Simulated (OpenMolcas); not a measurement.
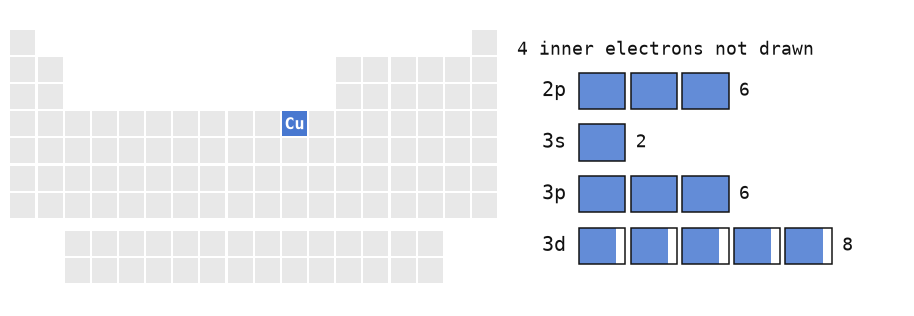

Fig. 1: Left, the place of copper in the periodic table; right, the outer shells of the leading configuration of the lowest level: a box for each of the 2l + 1 orbitals, shaded by the share of the shell that is filled, with the electron count at the right.

## Multiconfigurational calculation, with input and output: Cu³⁺

Cu³⁺, among 6 point charges of −1.5 e at 1.85 Å, octahedron (Oh), whose field is part of the energies. Computed at this level: state-averaged CASSCF, active space 8 electrons in the shell 3d, basis ANO-RCC-VDZP, DKH2 scalar Hamiltonian, spin-orbit coupling by RASSI with atomic mean-field integrals (OpenMolcas).

## Key numbers

```
                                 quantity                      value
                                  outcome                  converged
      energy of the lowest spin-free term        −1658.65538 hartree
    energy of the lowest spin-orbit level        −1658.65780 hartree
largest spread among components of a term                   0.0 cm⁻¹
                                 hardware  1 CPU thread, shared host
                                wall time                      7.6 s
```

## Notes

Without dynamic correlation the splittings between terms come out too large, often by 20 to 50 %. Caveats: point charges lack covalency, field too small at true ligand charges.

## Input file
```
&GATEWAY
Coord
1

Cu 0.0 0.0 0.0
Basis=ANO-RCC-VDZP
Group=XYZ
NoMove
AngMom=0.0 0.0 0.0
AMFI
XField
3 Angstrom 0
1.850000 0.000000 0.000000 -1.500000
0.000000 1.850000 0.000000 -1.500000
0.000000 0.000000 1.850000 -1.500000
&SEWARD
&RASSCF
FileOrb=start.orb
Symmetry=1
Spin=3
nActEl=8 0 0
Inactive=3 6
Ras2=5 0
CIRoot=10 10 1
SDav=10
CIMx=300
Iter=120 100
PrWF=0.3
OrbListing=Nothing
MaxOrb=0
>>> COPY $Project.JobIph JOB001
&RASSCF
FileOrb=start.orb
Symmetry=1
Spin=1
nActEl=8 0 0
Inactive=3 6
Ras2=5 0
CIRoot=15 15 1
SDav=15
CIMx=300
Iter=120 100
PrWF=0.3
OrbListing=Nothing
MaxOrb=0
>>> COPY $Project.JobIph JOB002
&RASSI
NrOfJobIphs=2 10 15
1 2 3 4 5 6 7 8 9 10
1 2 3 4 5 6 7 8 9 10 11 12 13 14 15
IphNames
JOB001
JOB002
EJob
SpinOrbit
DIPRint=1.0
SOCoupling=1000.0
Subsets=2
Property=9
'ANGMOM' 1 'ANGMOM' 2 'ANGMOM' 3 'MLTPL  1' 1 'MLTPL  1' 2 'MLTPL  1' 3
'AMFI' 1 'AMFI' 2 'AMFI' 3
SOProperty=3
'ANGMOM' 1 'ANGMOM' 2 'ANGMOM' 3
```

The file start.orb holds starting orbitals from an earlier step. A driver script formed the levels outside the program, from RASSI's spin-orbit matrix and the active-space energies, averaged over the components of each term or state.

Command:
```bash
OMP_NUM_THREADS=1 MOLCAS_MEM=1689 MOLCAS_PROJECT=a pymolcas a.inp > a.log  # once for each step of the input, in one work folder
```

## Output (extracts)
```
--- SEWARD ---
Basis set label: CU.ANO-RCC...5S4P2D1F.

      Electronic valence basis set:
      ------------------
      Associated Effective Charge  29.000000 au
      Associated Actual Charge     29.000000 au
      Nuclear Model: Point charge

      Shell  nPrim  nBasis  Cartesian Spherical Contaminant
         s      21       5        X
         p      15       4        X
         d      10       2                 X
         f       6       1                 X
                  Relativistic Douglas-Kroll-Hess integrals:
                    - DKH order of Hamiltonian: 2
                    - DKH order of Properties : 0
                  Atomic mean-field integrals
--- RASSCF ---
Wave function specifications:
      -----------------------------

      Number of closed shell electrons          18
      Number of electrons in active shells       8
      Max number of holes in RAS1 space          0
      Max nr of electrons in RAS3 space          0
      Number of inactive orbitals                9
      Number of active orbitals                  5
      Number of secondary orbitals              20
      Spin quantum number                      1.0
      State symmetry                             1
Orbital specifications:
      -----------------------

      Symmetry species                           1   2
                                                ag  au
      Frozen orbitals                            0   0
      Inactive orbitals                          3   6
      Active orbitals                            5   0
      RAS1 orbitals                              0   0
      RAS2 orbitals                              5   0
      RAS3 orbitals                              0   0
      Secondary orbitals                         7  13
      Deleted orbitals                           0   0
      Number of basis functions                 15  19
      Number of CSFs                            10
      Number of root(s) required                10
      Iter CI   SX   CI       RASSCF       Energy    max ROT     max BLB   max BLB  Level Ln srch  Step   QN
          iter iter root      energy       change     param      element    value   shift minimum  type update
 Nr of preliminary CI iterations:   1
      Total energies have been shifted. Add                -1000.00 au
        1   1    6    0  -658.19926127    0.00E+00  -1.51E-01*   8  15 1  7.74E-01*  0.00   0.00    SX    NO
        2   1    6    0  -658.50017823   -3.01E-01*  8.07E-02    6  12 2  4.84E-01*  0.06   0.00    SX    NO
        3   1    5    0  -658.55089119   -5.07E-02* -6.34E-02    4  10 2 -2.78E-01*  0.00   0.00    SX    NO
        4   1    5    0  -658.57514872   -2.43E-02*  5.06E-02    6  12 2  2.25E-01*  0.00   0.00    SX    NO
        5   1    5    0  -658.58553855   -1.04E-02*  2.07E-02    6  12 2 -1.81E-01*  0.00   0.55    LS   YES
        6   1    5    0  -658.60881047   -2.33E-02* -2.53E-03    6  13 1  1.66E-02*  0.00   1.10    QN   YES
        7   1    4    0  -658.60902624   -2.16E-04* -7.90E-05    5  11 2  1.04E-03*  0.00   0.97    QN   YES
        8   1    4    0  -658.60902664   -3.99E-07* -1.27E-05    6  12 2  7.95E-05   0.00   1.05    QN   YES
        9   1    3    0  -658.60902664   -3.71E-09  -2.52E-06    8  15 1  9.91E-06   0.00   1.11    QN   YES
      Convergence after  9 iterations
       10   1    3    0  -658.60902664   -5.75E-11  -2.52E-06    5  11 2 -7.49E-07   0.00   1.11    QN   YES
      Natural orbitals and occupation numbers for root  1
      sym 1:   2.000000   2.000000   1.000000   2.000000   1.000000
      Natural orbitals and occupation numbers for root  2
      sym 1:   1.254319   2.000000   1.745681   1.745681   1.254319
      Natural orbitals and occupation numbers for root  3
      sym 1:   1.229584   2.000000   1.770416   1.770416   1.229584
::    RASSCF root number  1 Total energy:  -1658.65538154
::    RASSCF root number  2 Total energy:  -1658.64183834
::    RASSCF root number  3 Total energy:  -1658.64183834
::    RASSCF root number  4 Total energy:  -1658.64183834
::    RASSCF root number  5 Total energy:  -1658.63118615
::    RASSCF root number  6 Total energy:  -1658.63118615
::    RASSCF root number  7 Total energy:  -1658.63118615
::    RASSCF root number  8 Total energy:  -1658.53860381
::    RASSCF root number  9 Total energy:  -1658.53860381
::    RASSCF root number 10 Total energy:  -1658.53860381
--- RASSCF ---
Wave function specifications:
      -----------------------------

      Number of closed shell electrons          18
      Number of electrons in active shells       8
      Max number of holes in RAS1 space          0
      Max nr of electrons in RAS3 space          0
      Number of inactive orbitals                9
      Number of active orbitals                  5
      Number of secondary orbitals              20
      Spin quantum number                      0.0
      State symmetry                             1
Orbital specifications:
      -----------------------

      Symmetry species                           1   2
                                                ag  au
      Frozen orbitals                            0   0
      Inactive orbitals                          3   6
      Active orbitals                            5   0
      RAS1 orbitals                              0   0
      RAS2 orbitals                              5   0
      RAS3 orbitals                              0   0
      Secondary orbitals                         7  13
      Deleted orbitals                           0   0
      Number of basis functions                 15  19
      Number of CSFs                            15
      Number of root(s) required                15
      Iter CI   SX   CI       RASSCF       Energy    max ROT     max BLB   max BLB  Level Ln srch  Step   QN
          iter iter root      energy       change     param      element    value   shift minimum  type update
 Nr of preliminary CI iterations:   1
      Total energies have been shifted. Add                -1000.00 au
        1   1    3    0  -658.51238158    0.00E+00  -2.71E-03    4  11 1 -1.02E-02*  0.00   0.00    SX    NO
        2   1    5    0  -658.51245899   -7.74E-05* -1.75E-03    6  10 2 -1.10E-02*  0.00   0.00    SX    NO
        3   1    5    0  -658.51247810   -1.91E-05*  1.57E-03    6  10 2  7.82E-03*  0.00   0.00    SX    NO
        4   1    5    0  -658.51249093   -1.28E-05*  1.32E-03    6  10 2 -6.87E-03*  0.00   0.00    SX    NO
        5   1    5    0  -658.51250028   -9.35E-06*  6.04E-04    6  10 2  5.81E-03*  0.00   0.54    LS   YES
        6   1    3    0  -658.51252448   -2.42E-05* -2.85E-06    4  11 1 -1.74E-05   0.00   1.00    QN   YES
        7   1    2    0  -658.51252448   -4.21E-10  -1.91E-07    6  10 2 -2.38E-06   0.00   1.05    QN   YES
      Convergence after  7 iterations
        8   1    2    0  -658.51252448   -2.73E-12  -1.91E-07    6  10 2 -2.54E-07   0.00   1.05    QN   YES
      Natural orbitals and occupation numbers for root  1
      sym 1:   1.729919   1.844969   1.220489   1.984136   1.220489
      Natural orbitals and occupation numbers for root  2
      sym 1:   1.976097   1.861047   1.220489   1.721880   1.220489
      Natural orbitals and occupation numbers for root  3
      sym 1:   1.535399   1.440991   1.556689   1.998834   1.468086
::    RASSCF root number  1 Total energy:  -1658.56328851
::    RASSCF root number  2 Total energy:  -1658.56328851
::    RASSCF root number  3 Total energy:  -1658.55418551
::    RASSCF root number  4 Total energy:  -1658.55418551
::    RASSCF root number  5 Total energy:  -1658.55418551
::    RASSCF root number  6 Total energy:  -1658.51495213
::    RASSCF root number  7 Total energy:  -1658.51209225
::    RASSCF root number  8 Total energy:  -1658.51209225
::    RASSCF root number  9 Total energy:  -1658.51209225
::    RASSCF root number 10 Total energy:  -1658.50750976
::    RASSCF root number 11 Total energy:  -1658.50750976
::    RASSCF root number 12 Total energy:  -1658.50442092
::    RASSCF root number 13 Total energy:  -1658.50442092
::    RASSCF root number 14 Total energy:  -1658.50442092
::    RASSCF root number 15 Total energy:  -1658.31922254
--- RASSI ---
SPIN-FREE ENERGIES:
  (Shifted by EMIN (a.u.) =      -1658.6553815448)

 SF State       Relative EMIN(au)   Rel lowest level(eV)    D:o, cm**(-1)      L_eff

     1             0.0000000000        0.0000000000              0.0000         3.0
     2             0.0135432040        0.3685293563           2972.3897         3.0
     3             0.0135432040        0.3685293563           2972.3897         3.0
     4             0.0135432040        0.3685293563           2972.3897         3.0
     5             0.0241953989        0.6583903454           5310.2763         3.0
     6             0.0241953989        0.6583903454           5310.2763         3.0
     7             0.0241953989        0.6583903454           5310.2763         3.0
    11             0.0920930325        2.5059790771          20212.0844         2.1
    12             0.0920930325        2.5059790771          20212.0844         2.1
    13             0.1011960330        2.7536843401          22209.9620         2.0
    14             0.1011960330        2.7536843401          22209.9620         2.0
    15             0.1011960330        2.7536843401          22209.9620         2.0
    10             0.1167777309        3.1776839416          25629.7494         1.0
     8             0.1167777309        3.1776839416          25629.7494         1.0
     9             0.1167777309        3.1776839416          25629.7494         1.0
    16             0.1404294138        3.8212790179          30820.6938         4.0
    17             0.1432892959        3.8991003768          31448.3654         4.0
    18             0.1432892959        3.8991003768          31448.3654         4.0
    19             0.1432892959        3.8991003768          31448.3654         4.0
    20             0.1478717888        4.0237963606          32454.1063         3.9
    21             0.1478717888        4.0237963606          32454.1063         3.9
    22             0.1509606237        4.1078478381          33132.0272         4.0
    23             0.1509606237        4.1078478381          33132.0272         4.0
    24             0.1509606237        4.1078478381          33132.0272         4.0
    25             0.3361590012        9.1473524221          73778.3729         0.1
     Dipole printing threshold changed to   1.00000000E+00
Eigenvalues of complex Hamiltonian:
   -----------------------------------
  (Shifted by EMIN (a.u.) =      -1658.6553815448)

 SO State       Relative EMIN(au)   Rel lowest level(eV)    D:o, cm**(-1)     J-value

     1            -0.0024191845        0.0000000000              0.0000         3.1
     2            -0.0024191845        0.0000000000              0.0000         2.9
     3            -0.0024191845        0.0000000000              0.0000         2.8
     4             0.0093791494        0.3210490190           2589.4350         2.9
     5             0.0093791494        0.3210490190           2589.4350         3.3
     6             0.0106702207        0.3561808612           2872.7924         2.0
     7             0.0106702207        0.3561808612           2872.7924         3.4
     8             0.0106702207        0.3561808612           2872.7924         3.4
     9             0.0153190278        0.4826813465           3893.0876         2.3
    10             0.0153190278        0.4826813465           3893.0876         2.3
    11             0.0153190278        0.4826813465           3893.0876         2.3
    12             0.0156745100        0.4923545088           3971.1069         2.4
    13             0.0176255825        0.5454458959           4399.3178         3.2
    14             0.0226513895        0.6822050722           5502.3550         2.5
    15             0.0226513895        0.6822050722           5502.3550         2.7
    16             0.0226513895        0.6822050722           5502.3550         2.6
    17             0.0284588888        0.8402351780           6776.9537         1.8
    18             0.0284588888        0.8402351780           6776.9537         2.1
    19             0.0284588888        0.8402351780           6776.9537         2.1
    20             0.0296116838        0.8716043284           7029.9630         1.9
    21             0.0296116838        0.8716043284           7029.9630         1.5
    22             0.0913911851        2.5527102014          20588.9963         2.0
    23             0.0913911851        2.5527102014          20588.9963         1.2
    24             0.0990983715        2.7624334263          22280.5282         1.6
    25             0.0990983715        2.7624334263          22280.5282         1.3
    26             0.0990983715        2.7624334263          22280.5282         1.8
    27             0.1160282597        3.2231191528          25996.2091         1.0
    28             0.1160282597        3.2231191528          25996.2091         2.0
    29             0.1172397176        3.2560846011          26262.0934         1.8
    30             0.1172397176        3.2560846011          26262.0934         1.0
    31             0.1172397176        3.2560846011          26262.0934         1.8
    32             0.1189200779        3.3018095353          26630.8899         0.6
    33             0.1189200779        3.3018095353          26630.8899         1.0
    34             0.1189200779        3.3018095353          26630.8899         0.6
    35             0.1205447183        3.3460182528          26987.4572         0.0
    36             0.1405864971        3.8913828379          31386.1193         3.2
    37             0.1434326357        3.9688302148          32010.7745         2.0
    38             0.1434326357        3.9688302148          32010.7745         3.6
    39             0.1434326357        3.9688302148          32010.7745         3.7
    40             0.1480708772        4.0950431952          33028.7508         2.8
    41             0.1480708772        4.0950431952          33028.7508         3.4
Weights of the five most important spin-orbit-free states for each spin-orbit state.

 SO State  Total energy (au)           Spin-free states, spin, and weights
 -------------------------------------------------------------------------------------------------------
    1        -0.002419       1 1.0  0.8747    4 1.0  0.0521    2 1.0  0.0508    3 1.0  0.0188    5 1.0  0.0012
    2        -0.002419       1 1.0  0.8747    3 1.0  0.0527    4 1.0  0.0418    2 1.0  0.0272    6 1.0  0.0013
    3        -0.002419       1 1.0  0.8747    3 1.0  0.0502    2 1.0  0.0437    4 1.0  0.0278    6 1.0  0.0010
    4         0.009379       4 1.0  0.5175    2 1.0  0.1754    3 1.0  0.1692    6 1.0  0.0652    7 1.0  0.0484
    5         0.009379       3 1.0  0.4055    2 1.0  0.3993    5 1.0  0.0681    4 1.0  0.0573    7 1.0  0.0424
    6         0.010670       4 1.0  0.4136    2 1.0  0.3317    3 1.0  0.1075    5 1.0  0.0715    7 1.0  0.0542
    7         0.010670       4 1.0  0.4251    3 1.0  0.3150    2 1.0  0.1128    5 1.0  0.0675    6 1.0  0.0527
    8         0.010670       3 1.0  0.4303    2 1.0  0.4084    6 1.0  0.0729    7 1.0  0.0660    4 1.0  0.0142
    9         0.015319       3 1.0  0.3611    4 1.0  0.3081    1 1.0  0.1206    2 1.0  0.1205    6 1.0  0.0392
   10         0.015319       4 1.0  0.3775    2 1.0  0.3230    1 1.0  0.1206    3 1.0  0.0891    5 1.0  0.0463
   11         0.015319       2 1.0  0.3461    3 1.0  0.3395    1 1.0  0.1206    4 1.0  0.1041    7 1.0  0.0428
   12         0.015675       4 1.0  0.3333    3 1.0  0.3333    2 1.0  0.3333    1 1.0  0.0000    6 1.0  0.0000
```

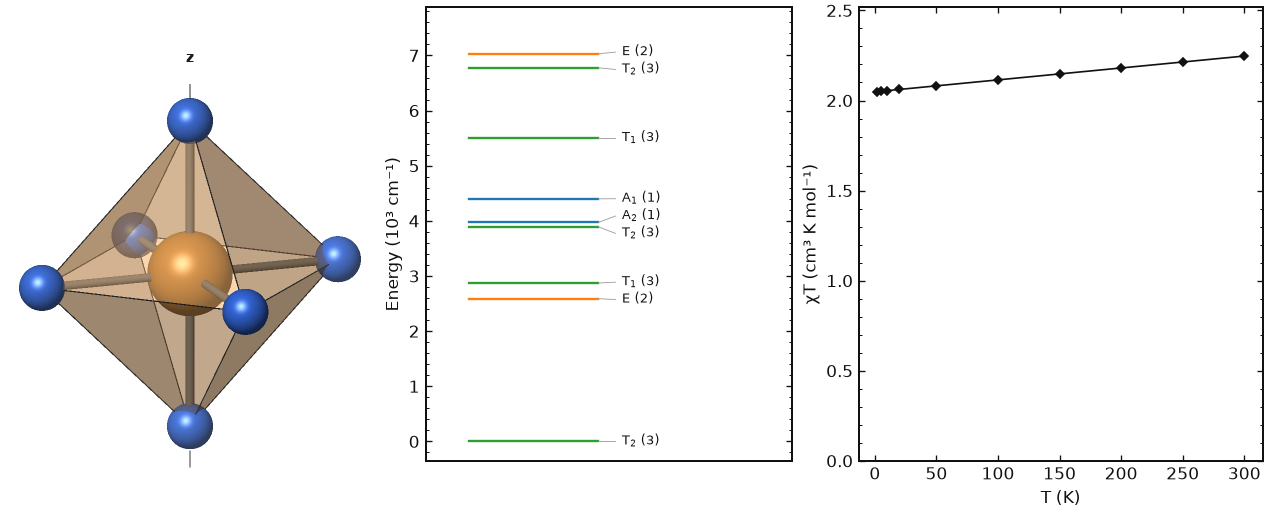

Fig. 2: Cu³⁺ (3d⁸) among 6 point charges of −1.5 e at 1.85 Å, arranged as: octahedron (Oh), with its levels and susceptibility. Labels give the representation in O, Td, D4 or D3 as the site allows (double group for half-integer spin) where it could be assigned and, in brackets, the degeneracy; spin-free states, where drawn, share the zero of the spin-orbit levels. Powder susceptibility by Van Vleck's formula. The ground level is T₂, 3-fold degenerate, 100 % from states of spin multiplicity 3. The next level lies at 2,590 cm⁻¹ (E). χT is 2.05 cm³ K mol⁻¹ at 2 K and 2.25 at 300 K, an effective moment of 4.24 μB.
